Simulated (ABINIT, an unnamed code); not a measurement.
# AlOCl (Pmmn): G0W0 with ABINIT, start to end, part 3 of 3

Wanted: ground state, empty states, screening and self-energy for AlOCl (Pmmn).

ABINIT 10.8.3; PBEsol and many-body steps on it, plane waves. Known limits of the many-body steps: not at the basis limit; coarse k mesh.

So far. Step 3 (Bands along the symmetry lines): The gap is 5.723 eV, −0.026 eV from the run before at this level. Step 4 (Empty states on the mesh, 4×4×2 mesh, 312 bands): On this mesh the gap is 5.750 eV.

### Step 5. Screening, 4×4×2 mesh, 284 bands, screening to 217.7 eV

The RPA dielectric matrix is built and inverted for each q.

This step: RPA screening on PBEsol, plane waves, norm-conserving pseudopotentials.

File run.abi:

```
acell 3*1.0 Angstrom
rprim 
  3.141440150000 0.000000000000 0.000000000000
  0.000000000000 3.619023340000 0.000000000000
  0.000000000000 0.000000000000 7.925986600000
ntypat 3
znucl 13 17 8
natom 6
typat 1 1 2 2 3 3
xred 
  0.500000000000 0.000000000000 0.896373420000
  0.000000000000 0.500000000000 0.103626580000
  0.000000000000 0.000000000000 0.685550880000
  0.500000000000 0.500000000000 0.314449120000
  0.500000000000 0.500000000000 0.951388750000
  0.000000000000 0.000000000000 0.048611250000
pp_dirpath "pseudos"
pseudos "Al.upf, Cl.upf, O.upf"
ecut 36
ngkpt 4 4 2
nshiftk 1
shiftk 0 0 0
kptopt 1
chksymbreak 0
istwfk *1
occopt 1
irdwfk 1
optdriver 3
nband 284
ecuteps 8
inclvkb 2
awtr 1
symchi 1
indata_prefix "in"
outdata_prefix "out"
tmpdata_prefix "tmp"
```

Command:

```
> OMP_NUM_THREADS=1 mpirun -n 4 abinit run.abi > log
```

Numbers of over 12 decimals in the logs are rounded to 6 here.

Output:

```text
.Version 10.8.3 of ABINIT. v10.8.2 released Aug 2026.

 Symmetries : space group Pm m n (# 59); Bravais oP (primitive ortho.)
[... echo of the input left out ...]
== DATASET  1 ==================================================================
-   mpi_nproc: 4, omp_nthreads: 1 (-1 if OMP is not activated)

--- !DatasetInfo
iteration_state: {dtset: 1, }
dimensions: {natom: 6, nkpt: 18, mband: 284, nsppol: 1, nspinor: 1, nspden: 1, mpw: 6344, }
cutoff_energies: {ecut:  36.0, pawecutdg:  -1.0, }
electrons: {nelect:   3.20000000E+01, charge:   0.00000000E+00, occopt:   1.00000000E+00, tsmear:   1.00000000E-02, }

 SCREENING: Calculation of the susceptibility and dielectric matrices

 Based on a program developped by R.W. Godby, V. Olevano, G. Onida, and L. Reining.
 Incorporated in ABINIT by V. Olevano, G.-M. Rignanese, and M. Torrent.
.Using double precision arithmetic ; gwpc =  8

[... cell and pseudopotentials left out ...]
--------------------------------------------------------------------------------

 ==== K-mesh for the wavefunctions ====
 Number of points in the irreducible wedge :    18
[... list of points left out ...]
 Together with  8 symmetry operations and time-reversal symmetry
 yields    32 points in the full Brillouin Zone.

 ==== Q-mesh for the screening function ====
 Number of points in the irreducible wedge :    18
[... list of points left out ...]
 Together with  8 symmetry operations and time-reversal symmetry
 yields    32 points in the full Brillouin Zone.

 setmesh: FFT mesh size selected  =    30x   32x   64
          total number of points  =        61440

 vcoul_init : cutoff-mode = AUXILIARY_FUNCTION
 q-points for optical limit:   1
     1)      0.000010    0.000020    0.000030

- screening: taking advantage of time-reversal symmetry
- Maximum band index for partially occupied states nbvw = 16
- Remaining bands to be divided among processors   nbcw = 268
- Number of bands treated by each node ~67

 Number of electrons calculated from density =   32.0000; Expected =   32.0000
 average of density, n =  0.052624
 r_s =    1.6554
 omega_plasma =   22.1282 [eV]

 calculating chi0 at frequencies [eV] :
  1    0.000000E+00    0.000000E+00
  2    0.000000E+00    2.212817E+01

--------------------------------------------------------------------------------
  q-point number  1        q = ( 0.000000, 0.000000, 0.000000) [r.l.u.]
--------------------------------------------------------------------------------
[... chi0 elements left out ...]
 For q-point:  0.000010 0.000020 0.000030
  dielectric constant =   2.8474
  dielectric constant without local fields =   3.3317

  Average fulfillment of the sum rule on Im[epsilon] for q-point    1 :     83.36  [%]
[... wings left out ...]
  q-point number  2        q = ( 0.250000, 0.000000, 0.000000) [r.l.u.]
--------------------------------------------------------------------------------
[... chi0 elements left out ...]
  Average fulfillment of the sum rule on Im[epsilon] for q-point    2 :     85.29  [%]

 [... 16 further q-points ...]
```

Numbers from this step:

| Property | Result |
| --- | --- |
| ε∞ with local fields, on this mesh, along the program's q direction | 2.847 |
| the same without local fields | 3.332 |
| plasma frequency | 22.13 eV |
| plane waves in the screening matrix | 653 |

Local fields lower ε∞ by 15 %. On a Γ-centred mesh this coarse the value itself is usually too large, while a short band sum pulls it down.

### Step 6. Self-energy, 4×4×2 mesh, 284 bands, screening to 217.7 eV

The self-energy is evaluated for the states that the input lists, and the levels follow from it, in one-shot runs by the linearised quasiparticle equation.

This step: G0W0 on PBEsol, plane waves, norm-conserving pseudopotentials.

Edit run.abi of step 5 so:

```diff
@@ -27,8 +27,17 @@
 irdwfk 1
-optdriver 3
+optdriver 4
 nband 284
+gwcalctyp 0
+ecutsigx 36
+symsigma 1
+nkptgw 2
+kptgw 
+  0.5000000000 0.0000000000 0.0000000000
+  0.0000000000 0.0000000000 0.0000000000
+bdgw 
+  15 18
+  15 18
 ecuteps 8
-inclvkb 2
-awtr 1
-symchi 1
+irdscr 1
+ppmodel 1
 indata_prefix "in"
```

Output:

```text
.Version 10.8.3 of ABINIT. v10.8.2 released Aug 2026.

 Symmetries : space group Pm m n (# 59); Bravais oP (primitive ortho.)
[... echo of the input left out ...]
== DATASET  1 ==================================================================
-   mpi_nproc: 4, omp_nthreads: 1 (-1 if OMP is not activated)

--- !DatasetInfo
iteration_state: {dtset: 1, }
dimensions: {natom: 6, nkpt: 18, mband: 284, nsppol: 1, nspinor: 1, nspden: 1, mpw: 6344, }
cutoff_energies: {ecut:  36.0, pawecutdg:  -1.0, }
electrons: {nelect:   3.20000000E+01, charge:   0.00000000E+00, occopt:   1.00000000E+00, tsmear:   1.00000000E-02, }

 SIGMA: Calculation of the GW corrections

 Based on a program developped by R.W. Godby, V. Olevano, G. Onida, and L. Reining.
 Incorporated in ABINIT by V. Olevano, G.-M. Rignanese, and M. Torrent.
.Using double precision arithmetic ; gwpc =  8

[... cell and pseudopotentials left out ...]
--------------------------------------------------------------------------------

 ==== K-mesh for the wavefunctions ====
 Number of points in the irreducible wedge :    18
[... list of points left out ...]
 Together with  8 symmetry operations and time-reversal symmetry
 yields    32 points in the full Brillouin Zone.

 ==== Q-mesh for screening function ====
 Number of points in the irreducible wedge :    18
[... list of points left out ...]
 Together with  8 symmetry operations and time-reversal symmetry
 yields    32 points in the full Brillouin Zone.

 vcoul_init : cutoff-mode = AUXILIARY_FUNCTION
 q-points for optical limit:   1
     1)      0.000010    0.000020    0.000030
 setmesh: FFT mesh size selected  =    36x   40x   81
          total number of points  =       116640

 Number of electrons calculated from density =   32.0000; Expected =   32.0000
 average of density, n =  0.052624
 r_s =    1.6554
 omega_plasma =   22.1282 [eV]

 === KS Band Gaps ===
  >>>> For spin  1
   Minimum direct gap =   5.9824 [eV], located at k-point      :   0.0000  0.0000  0.0000
   Fundamental gap    =   5.7498 [eV], Top of valence bands at :   0.5000  0.0000  0.0000
                                       Bottom of conduction at :   0.0000  0.0000  0.0000
 SIGMA fundamental parameters:
 PLASMON POLE MODEL  1
 number of plane-waves for SigmaX                 6247
 number of plane-waves for SigmaC and W            653
 number of plane-waves for wavefunctions          6247
 number of bands                                   284
 number of independent spin polarizations            1
 number of spinorial components                      1
 number of k-points in IBZ                          18
 number of q-points in IBZ                          18
 number of symmetry operations                       8
 number of k-points in BZ                           32
 number of q-points in BZ                           32
 number of frequencies for dSigma/dE                 9
 frequency step for dSigma/dE [eV]                0.25
 number of omega for Sigma on real axis              0
 max omega for Sigma on real axis  [eV]           0.00
 zcut for avoiding poles [eV]                     0.10

 EPSILON^-1 parameters (SCR file):
 dimension of the eps^-1 matrix on file            653
 dimension of the eps^-1 matrix used               653
 number of plane-waves for wavefunctions          6247
 number of bands                                   284
 number of q-points in IBZ                          18
 number of frequencies                               2
 number of real frequencies                          1
 number of imag frequencies                          1

 matrix elements of self-energy operator (all in [eV])

 Perturbative Calculation

--- !SelfEnergy_ee
iteration_state: {dtset: 1, }
kpoint     : [   0.500,    0.000,    0.000, ]
spin       : 1
KS_gap     :    6.924
QP_gap     :   10.218
Delta_QP_KS:    3.295
data: !SigmaeeData |
     Band     E0 <VxcDFT>   SigX SigC(E0)      Z dSigC/dE  Sig(E)    E-E0       E
       15   2.194 -14.573 -19.074   2.055   0.814  -0.229 -16.564  -1.991   0.203
       16   2.194 -14.573 -19.074   2.055   0.814  -0.229 -16.564  -1.991   0.203
       17   9.117 -11.582  -6.579  -3.454   0.842  -0.188 -10.278   1.304  10.421
       18   9.117 -11.582  -6.579  -3.454   0.842  -0.188 -10.278   1.304  10.421

--- !SelfEnergy_ee
iteration_state: {dtset: 1, }
kpoint     : [   0.000,    0.000,    0.000, ]
spin       : 1
KS_gap     :    5.982
QP_gap     :    8.771
Delta_QP_KS:    2.788
data: !SigmaeeData |
     Band     E0 <VxcDFT>   SigX SigC(E0)      Z dSigC/dE  Sig(E)    E-E0       E
       15   1.896 -15.169 -19.810   2.313   0.812  -0.232 -17.060  -1.890   0.005
       16   1.961 -15.735 -20.080   2.156   0.813  -0.229 -17.516  -1.781   0.180
       17   7.944 -11.467  -6.713  -3.562   0.845  -0.183 -10.460   1.007   8.950
       18   9.101 -10.147  -4.895  -3.789   0.852  -0.174  -8.900   1.246  10.347

== END DATASET(S) ==============================================================
================================================================================

 -outvars: echo values of variables after computation  --------
           etotal      0.0000000000E+00
            nband         284
             nkpt          18
          spgroup          59
 [... the other variables as echoed above ...]

 Calculation completed.
```

Numbers from this step:

| Property | Result |
| --- | --- |
| G0W0 gap on the points computed | 8.747 eV |
| starting gap on the mesh | 5.750 eV |
| k of the valence top | 0.5, 0, 0 |
| k of the conduction bottom | 0, 0, 0 |
| Z at the valence top | 0.814 |
| Z at the conduction bottom | 0.845 |
| least direct G0W0 gap on the computed points | 8.77 eV |

The gap on the mesh goes from 5.75 eV to 8.75 eV, a correction of +3.00 eV.

Limits: finite bands, cutoff and mesh; coarse k mesh. v1 is the top filled band, c1 the lowest empty one. The levels before and after the correction (eV, zero at the valence-band top of each column):

```tsv
	conduction bottom	valence top
Kohn-Sham	5.75	0.00
G0W0	8.75	0.00
```

```tsv
	level	energy (eV)
Kohn-Sham	(0.5 0 0) v2-v1	0.000
Kohn-Sham	(0.5 0 0) c1-c2	6.924
Kohn-Sham	Γ v2	-0.298
Kohn-Sham	Γ v1	-0.233
Kohn-Sham	Γ c1	5.750
Kohn-Sham	Γ c2	6.907
G0W0	(0.5 0 0) v2-v1	0.000
G0W0	(0.5 0 0) c1-c2	10.218
G0W0	Γ v2	-0.198
G0W0	Γ v1	-0.023
G0W0	Γ c1	8.747
G0W0	Γ c2	10.144
```

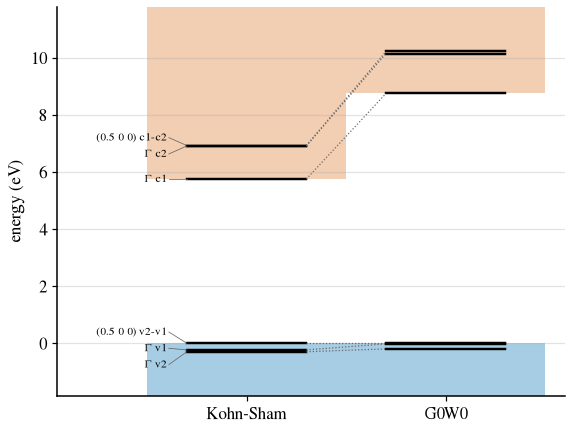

Levels before and after the correction. Shaded: valence and conduction bands.

### Step 8. What came out

```
PBEsol gap                           : 5.72 eV, indirect
G0W0 gap on the mesh                 : 8.75 eV
G0W0 gap over the zone (rigid shift) : 8.72 eV
GW settings                          : 4×4×2 mesh, 284 bands, screening to 217.7 eV, Godby-Needs plasmon pole
known limits                         : not at the basis limit; coarse k mesh
```

What this shows: G0W0 moves the gap on the mesh from 5.75 eV to 8.75 eV (+3.00 eV), with Z of 0.81 and 0.84 at the edges. The mesh misses the band edges by 0.03 eV in all; a rigid shift gives 8.72 eV for the zone. Local fields lower the RPA ε∞ on this mesh from 3.33 to 2.85; a Γ-centred mesh this coarse tends to raise both, most where the direct gap is narrow, while a short band sum lowers them. Only 2 of the mesh's irreducible points were corrected, so a valley elsewhere could overtake. The dearest step here is «screening». Bands and cutoff are finite, so the gap is not at the basis limit. The miss can reach some tenths of an eV and take either sign; the mesh is an error of its own. In the G0W0 run levels were corrected at 2 k points alone, so a gap called «on the mesh» is the least over those, and an edge elsewhere would be missed. The 4×4×2 mesh is coarse for this cell, which bears on the long-range parts of exchange and screening.

[Paths, hosts, dates, memory and timing lines, banners, echoed tables and standing remarks are left out of the program output.]

[Logs are printed without paths, hosts, clocks, repeated set-up lines and the standing remarks that a program may print on its own settings, such as how far it seeks lower states.]

[Runs of the session that timed out or met a known fault of the program may be left out.]

[Hosts, paths, dates, database ids (printed as entryN), source tags and the programs' standing remarks are cut or masked in the printed files.]

[G0W0 gaps are taken among the corrected bands and points alone; a level outside them can change the order at an edge.]

[Where the unnamed code stands beside ABINIT at settings called matched, ABINIT's density can come from a denser mesh and the files from another edition; pairs whose starting gaps differed by over 0.03 eV were left out, so agreement reads better than it is.]
